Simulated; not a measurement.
Zr9FeO20 (charge +1): geometry relaxation (part 1 of 3)

Zr9FeO20 (defect cell, 30 atoms in the cell, total charge +1), computed with DFT PBE, scalar-relativistic, plane waves, PAW, spin-polarised.

The structure derives from a Materials Project entry. It belongs to a series of runs on one base structure; here: Fe on a Zr site (a), charge +1, atoms relaxed at the host's cell, started again with a moment of 1 μB. Figures and captions count atoms from 1; the log counts them from 0 in places.

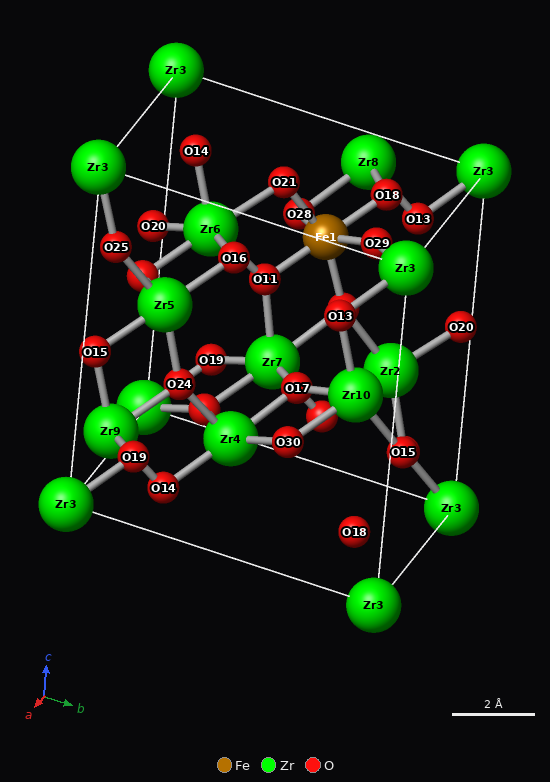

Figure 1. The input geometry (ball-and-stick view of the cell of the calculation, seen slightly off an axis; atoms are numbered from 1 in the order of the input). An atom can appear more than once, as a periodic image.

**Input**
```yaml
crystal:
  lattice:
    - [-2.0155992981, -6.0467978943, -5.3802048056]
    - [6.0467978943, -2.0155992981, 5.3802048056]
    - [-6.0467978943, 2.0155992981, 5.3802048056]
  atoms:
    - { symbol: Fe, position: [0.3998248014, 0.6007943409, 0.7996581394], spin: 1.0 }
    - { symbol: Zr, position: [0.2046161876, 0.8048698463, 0.4086242915] }
    - { symbol: Zr, position: [-0.0051478038, -0.008161737, -0.0044248779] }
    - { symbol: Zr, position: [0.5949396075, 0.404892346, 0.1988282615] }
    - { symbol: Zr, position: [0.8047553316, 0.2016432467, 0.5957151926] }
    - { symbol: Zr, position: [0.5027885313, 0.2583558336, 0.7506824471] }
    - { symbol: Zr, position: [0.2966335356, 0.4486298236, 0.354183687] }
    - { symbol: Zr, position: [0.1062890004, 0.6496990775, 0.9517494693] }
    - { symbol: Zr, position: [0.6930207948, 0.0461565449, 0.1420806576] }
    - { symbol: Zr, position: [0.899712008, 0.8507254381, 0.5496777639] }
    - { symbol: O, position: [0.3993927554, 0.4213806383, 0.6204554253] }
    - { symbol: O, position: [0.2063470499, 0.6015470887, 0.2121297481] }
    - { symbol: O, position: [0.0105991884, 0.8016086336, 0.8023279577] }
    - { symbol: O, position: [0.5928723305, 0.2063796974, 0.9937785826] }
    - { symbol: O, position: [0.7886343829, 0.992386558, 0.3895725297] }
    - { symbol: O, position: [0.8112386229, 0.4066282344, 0.7988071312] }
    - { symbol: O, position: [0.5979245519, 0.5980168847, 0.4079694434] }
    - { symbol: O, position: [0.3996278294, 0.7798626379, -0.0213778287] }
    - { symbol: O, position: [-0.0119587984, 0.1883281004, 0.1938660499] }
    - { symbol: O, position: [0.201454131, 0.010818073, 0.5987454663] }
    - { symbol: O, position: [0.4948848092, 0.4728785595, 0.9511349779] }
    - { symbol: O, position: [0.3051473887, 0.6573881426, 0.5770402562] }
    - { symbol: O, position: [0.1056439197, 0.8490128445, 0.1525378085] }
    - { symbol: O, position: [0.6940521364, 0.2478247062, 0.3420872966] }
    - { symbol: O, position: [0.8997384513, 0.0502488587, 0.7491802577] }
    - { symbol: O, position: [0.5044190632, 0.0584078784, 0.5515842026] }
    - { symbol: O, position: [0.2950853959, 0.2479457183, 0.1526557777] }
    - { symbol: O, position: [0.1204128436, 0.4493101554, 0.7433301402] }
    - { symbol: O, position: [0.6791567092, 0.8236075134, 0.9277765288] }
    - { symbol: O, position: [0.8997543781, 0.6512830431, 0.3501950793] }
  host:
    lattice:
      - [-2.0155992981, 2.0155992981, 5.3802048056]
      - [2.0155992981, -2.0155992981, 5.3802048056]
      - [2.0155992981, 2.0155992981, -5.3802048056]
    atoms:
      - { symbol: Zr, position: [0.0, 0.0, 0.0] }
      - { symbol: Zr, position: [0.75, 0.25, 0.5] }
      - { symbol: O, position: [0.7988187034, 0.7988187034, 0.0] }
      - { symbol: O, position: [0.2011812966, 0.2011812966, 0.0] }
      - { symbol: O, position: [0.9511812966, 0.4511812966, 0.5] }
      - { symbol: O, position: [0.5488187034, 0.0488187034, 0.5] }
total_charge: 1
basis:
  ecutwfc: 420
  xc_grid: 2
kpoints:
  mp_grid: { grid: [2, 2, 2], shift: [0.5, 0.5, 0.5] }
hamiltonian:
  xc: pbe
scf:
  occupations: { method: gaussian, width: 0.01 }
output:
  forces: true
  stress: false
  eigenvalues: true
  populations: true
  charged_corrections:
    defect_position: [0.4, 0.6, 0.8]
    epsilon: [[18.1445, 0.0, 0.0], [0.0, 18.1445, 0.0], [0.0, 0.0, 14.8042]]
  write_density: true
  write_potential: true
  elf: true
  volumetric_format: npy
magnetization:
  spin_polarized: true
relax:
  adjacent_minimum: "off"
  f_tol: 0.025
  max_steps: 45
```

Launch command:
```bash
dft run input.yaml --threads 4 --pin off --max-ram 10240MiB --backend cpu --events-out ev --progress --plain --runs-dir out
```

**What the program printed**
```
Engine: dft, x86_64-unknown-linux-gnu
Pseudopotentials: kind: paw
Pseudopotential: Fe, paw, valence charge 16, recommended cutoff 420 eV (normal), Fe.paw
Pseudopotential: Zr, paw, valence charge 12, recommended cutoff 420 eV (normal), Zr.paw
Pseudopotential: O, paw, valence charge 6, recommended cutoff 420 eV (normal), O.paw
Functional definition: PBE
  parameter kappa = 0.804
  parameter beta = 0.06672455060314922
  exchange = pbe_x(kappa = kappa, mu = beta*pi^2/3)
  correlation = pbe_c(beta = beta)
Crystal: 30 atoms, lattice volume = 437.157 Å³
Basis set: ecut = 420 eV, 8469 PW (Γ), exchange–correlation on 120×120×120 points (8 copies of the dense FFT grid, shifted against one another)
Bands: 152, of which v1, the nominal top of the filled ones, is band 122 counted from 1 (121 counted from 0)
Symmetry: 1 space group operations
Space group: P1 (ITA 1), of the structure as read, at distance tolerance 7.6e-5 Å
Magnetic group: BNS 1.1 (UNI 1), of the structure as read, at distance tolerance 7.6e-5 Å
k-points: 4 of 8 (time reversal used)
Non-local potential: Fe, projectors of the file, l = 0: 3, l = 1: 2, l = 2: 3, l = 3: 1
Non-local potential: Zr, projectors of the file, l = 0: 3, l = 1: 2, l = 2: 2, l = 3: 2
Non-local potential: O, projectors of the file, l = 0: 2, l = 1: 2, l = 2: 1
PAW form: soft (Blöchl's): semilocal exchange-correlation on the pseudo side does not see the compensation charge
PAW one-centre angular grid: Fe, 590 points (default); XC on 64 Gauss nodes
PAW one-centre angular grid: Zr, 590 points (default); XC on 64 Gauss nodes
PAW one-centre angular grid: O, 110 points (default); XC on 64 Gauss nodes
Initial density: superposition of atomic densities (chi_scale 0.1, normalization cell, long waves kept (reshape's long-wave potential 0.11 eV rms))
Starting moments: Σ|m| = 1 μB on 1 of 30 sites
Initial wavefunctions: pseudopotential atomic-orbital guess
Functional: x = pbe(κ = 0.804, μ = 0.2195149727645171), c = pbe(β = 0.06672455060314922)
SCF iter   1: F=—  HF=-53539.339297 eV  |F-HF|=—  |Δ(HF+E_count)|=         —  Δρ=3.83e-2 (↑3.83e-2 ↓3.53e-2)  dr2=1.90e1  dr2_m=1.90e0  M=2.908 μB ∫|m|=2.912 μB  β_m=0.30  ethr=3.10e-3  ⟨swp⟩=4.0  Hψ=3783  notcnv=0  defer=63
Mixer restart at iter 1: flushing history
preconditioner: auto → Resta (q_TF=auto, 2.474 Å⁻¹)  ε∞=5.8  [insulator: Δε(μ)=0.013 eV  Ē_g=10.326 eV  σ=0.010 eV  W_gap=0.65  n_scr=104 (ndim 8)  ℏωp=22.7 eV  f_vac=0.003  D(μ)=19.98/eV (n_scr^D=164)  ε∞_Penn≈5.8]
spin=Collinear: Resta preconditioning applied to the charge; magnetization (m = ρ↑ − ρ↓) channel mixes plain (no charge-response kernel on spin).
SCF iter   2: F=—  HF=-53537.135172 eV  |F-HF|=—  |Δ(HF+E_count)|=    2.20e0  Δρ=2.75e-2 (↑2.75e-2 ↓2.59e-2)  dr2=8.32e0  dr2_m=1.32e0  M=3.000 μB ∫|m|=3.009 μB  β_m=0.57  ethr=3.10e-3  ⟨swp⟩=2.2  Hψ=1811  notcnv=0  defer=188
SCF iter   3: F=—  HF=-53536.195115 eV  |F-HF|=—  |Δ(HF+E_count)|=   9.40e-1  Δρ=1.29e-2 (↑1.29e-2 ↓1.08e-2)  dr2=2.36e0  dr2_m=1.69e-1  M=3.000 μB ∫|m|=3.113 μB  β_m=0.58  ethr=3.10e-3  ⟨swp⟩=2.5  Hψ=1846  notcnv=0  defer=185
SCF iter   4: F=—  HF=-53536.002162 eV  |F-HF|=—  |Δ(HF+E_count)|=   1.93e-1  Δρ=5.97e-3 (↑3.59e-3 ↓5.97e-3)  dr2=3.04e-1  dr2_m=2.55e-2  M=3.000 μB ∫|m|=3.202 μB  β_m=0.61  ethr=9.69e-4  ⟨swp⟩=3.0  Hψ=2132  notcnv=0  defer=201
SCF iter   5: F=—  HF=-53536.057669 eV  |F-HF|=—  |Δ(HF+E_count)|=   5.55e-2  Δρ=3.71e-3 (↑3.71e-3 ↓2.04e-3)  dr2=9.72e-2  dr2_m=1.09e-2  M=3.000 μB ∫|m|=3.246 μB  β_m=0.67  ethr=1.25e-4  ⟨swp⟩=3.0  Hψ=2305  notcnv=0  defer=201
SCF iter   6: F=—  HF=-53536.102191 eV  |F-HF|=—  |Δ(HF+E_count)|=         —  Δρ=2.54e-3 (↑1.06e-3 ↓2.54e-3)  dr2=2.92e-2  dr2_m=7.94e-3  M=3.000 μB ∫|m|=3.291 μB  β_m=0.67  ethr=4.00e-5  ⟨swp⟩=3.0  Hψ=2324  notcnv=0  defer=201
Mixer restart at iter 6: flushing history
SCF iter   7: F=—  HF=-53536.116005 eV  |F-HF|=—  |Δ(HF+E_count)|=   1.38e-2  Δρ=1.93e-3 (↑1.93e-3 ↓8.59e-4)  dr2=2.45e-2  dr2_m=1.70e-3  M=3.000 μB ∫|m|=3.299 μB  β_m=0.60  ethr=1.20e-5  ⟨swp⟩=3.0  Hψ=2293  notcnv=0  defer=201
SCF iter   8: F=—  HF=-53536.115076 eV  |F-HF|=—  |Δ(HF+E_count)|=   9.29e-4  Δρ=8.11e-4 (↑3.38e-4 ↓8.11e-4)  dr2=3.51e-3  dr2_m=9.30e-4  M=3.000 μB ∫|m|=3.301 μB  β_m=0.69  ethr=1.01e-5  ⟨swp⟩=3.0  Hψ=2351  notcnv=0  defer=201
SCF iter   9: F=—  HF=-53536.118091 eV  |F-HF|=—  |Δ(HF+E_count)|=   3.02e-3  Δρ=3.60e-4 (↑3.60e-4 ↓3.40e-4)  dr2=1.55e-3  dr2_m=1.25e-4  M=3.000 μB ∫|m|=3.305 μB  β_m=0.57  ethr=1.44e-6  ⟨swp⟩=2.0  Hψ=2269  notcnv=0  defer=201
SCF iter  10: F=—  HF=-53536.118843 eV  |F-HF|=—  |Δ(HF+E_count)|=   7.52e-4  Δρ=7.88e-5 (↑7.73e-5 ↓7.88e-5)  dr2=1.93e-4  dr2_m=1.50e-6  M=3.000 μB ∫|m|=3.307 μB  β_m=0.79  ethr=6.39e-7  ⟨swp⟩=2.0  Hψ=1813  notcnv=0  defer=201
SCF iter  11: F=—  HF=-53536.119122 eV  |F-HF|=—  |Δ(HF+E_count)|=   2.79e-4  Δρ=3.45e-5 (↑3.43e-5 ↓3.45e-5)  dr2=2.50e-5  dr2_m=4.42e-7  M=3.000 μB ∫|m|=3.307 μB  β_m=0.75  ethr=7.95e-8  ⟨swp⟩=2.0  Hψ=1719  notcnv=0  defer=201
SCF iter  12: F=—  HF=-53536.119148 eV  |F-HF|=—  |Δ(HF+E_count)|=   2.53e-5  Δρ=3.59e-5 (↑1.88e-5 ↓3.59e-5)  dr2=1.13e-5  dr2_m=5.00e-7  M=3.000 μB ∫|m|=3.307 μB  β_m=0.85  ethr=1.03e-8  ⟨swp⟩=2.0  Hψ=2184  notcnv=0  defer=201
SCF iter  13: F=-53536.119139 eV  HF=-53536.119151 eV  |F-HF|=1.25e-5  |Δ(HF+E_count)|=   3.57e-6  Δρ=3.40e-5 (↑1.96e-5 ↓3.40e-5)  dr2=1.32e-5  dr2_m=3.06e-7  M=3.000 μB ∫|m|=3.307 μB  ethr=4.66e-9  ⟨swp⟩=15.1  Hψ=9980  notcnv=0
SCF 1 converged in 13 iterations: F = -53536.119139 eV  dr2 = 1.32e-5
  greatest PAW one-centre occupation: 1.001 electrons in one spin orbital (limit 2), on the Fe atom at site 0 (counted from 0), in its partial waves of l = 0
relax step   1: F+E_penalty+E_count = -53536.11913885 eV  Δ(F+E_penalty+E_count) = +0.000e0 eV  max|allowed force component| = 1.060e-2 eV/Å  Δτ_max = 0.0000 Å  (13 SCF iters, dr2 threshold 1.56e-5 eV, accepted)
Initial density: handed on by an earlier stage of this run
Starting moments: Σ|m| = 1 μB on 1 of 30 sites; this step starts from the density that it was given
Initial wavefunctions: those handed on with the density
iter 1 solved again at ethr=4.28e-10 eV; its pass at ethr=3.10e-3 eV (dr2=1.04e-6 eV) is discarded
SCF iter   1: F=—  HF=-53536.119150 eV  |F-HF|=—  |Δ(HF+E_count)|=         —  Δρ=1.02e-5 (↑1.02e-5 ↓6.80e-6)  dr2=1.04e-6  dr2_m=3.23e-8  M=3.000 μB ∫|m|=3.307 μB  β_m=0.65  ethr=4.28e-10  ⟨swp⟩=1.0  Hψ=2864  notcnv=0
preconditioner: auto → Resta (q_TF=auto, 2.474 Å⁻¹)  ε∞=3.9  [insulator: Δε(μ)=1.100 eV  Ē_g=15.435 eV  σ=0.010 eV  W_gap=1.00  n_scr=104 (ndim 8)  ℏωp=26.2 eV  f_vac=0.141  D(μ)=0.00/eV (n_scr^D=0)  ε∞_Penn≈3.9]
spin=Collinear: Resta preconditioning applied to the charge; magnetization (m = ρ↑ − ρ↓) channel mixes plain (no charge-response kernel on spin).
SCF iter   2: F=—  HF=-53536.119150 eV  |F-HF|=—  |Δ(HF+E_count)|=   8.19e-8  Δρ=6.11e-6 (↑5.32e-6 ↓6.11e-6)  dr2=4.43e-7  dr2_m=1.04e-8  M=3.000 μB ∫|m|=3.307 μB  β_m=0.37  ethr=4.28e-10  ⟨swp⟩=2.0  Hψ=2186  notcnv=0
SCF iter   3: F=—  HF=-53536.119150 eV  |F-HF|=—  |Δ(HF+E_count)|=   1.12e-7  Δρ=1.78e-6 (↑1.69e-6 ↓1.78e-6)  dr2=4.55e-8  dr2_m=5.58e-9  M=3.000 μB ∫|m|=3.307 μB  β_m=0.65  ethr=1.82e-10  ⟨swp⟩=2.0  Hψ=2177  notcnv=0
SCF iter   4: F=-53536.119150 eV  HF=-53536.119150 eV  |F-HF|=5.06e-8  |Δ(HF+E_count)|=   3.92e-8  Δρ=2.27e-6 (↑1.08e-6 ↓2.27e-6)  dr2=5.82e-8  dr2_m=2.00e-9  M=3.000 μB ∫|m|=3.307 μB  ethr=1.87e-11  ⟨swp⟩=5.0  Hψ=6647  notcnv=0
SCF 2 converged in 4 iterations: F = -53536.119150 eV  dr2 = 5.82e-8
relax step   2: F+E_penalty+E_count = -53536.11915031 eV  Δ(F+E_penalty+E_count) = -1.147e-5 eV  max|allowed force component| = 1.089e-2 eV/Å  Δτ_max = 0.0000 Å  (4 SCF iters, accepted)
```

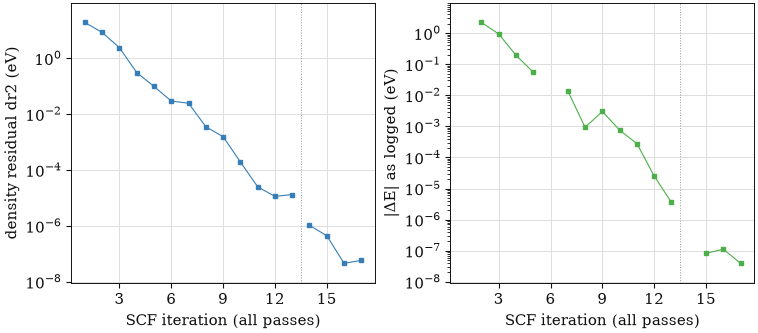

Figure 2. Convergence of the self-consistent field: density residual dr2 and size of the energy change against the SCF iteration. The dotted lines part the SCF passes of the relaxation: geometry steps, rejected trials and re-solves on a re-selected basis. The passes take 13 and 4 iterations.

```
SCF converged after 4 iterations
Magnetization: 3.0000 μB (123.0000 up, 120.0000 down)
Absolute magnetization: 3.3269 μB (∫|ρ↑−ρ↓|, with the PAW one-centre terms)
Spin contamination: 0.0618 ħ² per cell (⟨S²⟩ above its minimum at these occupations)
Per-site moments (μB) at R_I (Å): [(2.26167387080596, 0.791174179998611), (0.002349623730526629, 0.8646031341922311), (0.002359686503021038, 0.8644455119427027), (0.0023536441744034455, 0.8644381170139286), (0.0023503628882423854, 0.8645000289507057), (0.0015952801461771376, 0.8415837535251746), (0.001600009717048564, 0.8415561992874016), (0.001591192771304228, 0.8415203903561205), (0.0015941678151514202, 0.8416982817797374), (9.087304717270608e-6, 0.869932504878435), (0.021357599375771814, 0.7949319301056362), (-0.00031295829923990516, 0.8415561992874016), (0.002638710298692562, 0.8593380781314857), (-0.00031066923371794703, 0.8415837535251746), (0.0026543159552706126, 0.8590725131746235), (-0.0002963034502883934, 0.8415203903561205), (0.0026723801497322455, 0.8591393173446537), (0.021123344344195532, 0.7950308559993225), (-0.00033778251569016273, 0.8416982817797374), (0.002648509300821376, 0.859256543879548), (0.07929870088784989, 0.792000147724078), (0.08063616612228622, 0.791174179998611), (0.005134647906121596, 0.8672625887956026), (0.005159360125485179, 0.8672839809961658), (0.006068795195365127, 0.8644455119427027), (0.005177891547132668, 0.8671317213743359), (0.005157983097575528, 0.8674493160277951), (0.0789247915581775, 0.7921719922631785), (0.07971048321109087, 0.7915943647178636), (0.006094272649842037, 0.8644381170139286)]
Free energy (F): -53536.119150 eV
Harris-Foulkes:  -53536.119150 eV  (|F-HF|=5.06e-8)
Internal energy: -53536.119150 eV  (E = F + TS)
E sigma→0 (E₀):  -53536.119150 eV
Fermi energy:    7.186983 eV
--- Per-component energies (eV) ---
  E_band       = -2028.359902
  E_kinetic    = 6814.803028
  E_local      = -19449.942232  (includes V_loc(G=0)·N_el)
  E_nonlocal   = 1846.859616
  E_hartree    = 7102.385336
  E_xc         = -3043.943342
  E_vxc        = -3745.342232  (∫ρ·V_xc dr)
  E_paw        = -31088.845586  (= ΣΔE_a)
  E_vpaw       = -1699.567931  (= ΣTr[D̂ρ^β])
  E_aug_tail   = 0.050479  (compensation charges beyond the density's cutoff)
  E_ewald      = -15717.486450
  E_smearing   = -0.000000  (= −TS)
  E_closure    = 0.000000  (closes the sum)
  E_deformation_potential = 15.894190  (in the stress; not in F)
  Σ components = -53536.119150   (vs F -53536.119150, Δ=0.00e0)
```

Time and hardware: the PBE relaxation behind this (30 atoms in its input) took 64 s of wall time on 4 threads of Intel Xeon Platinum 8488C (Sapphire Rapids), with a peak memory of 1.8 GiB. The machine was shared with other jobs. The program was a development build.
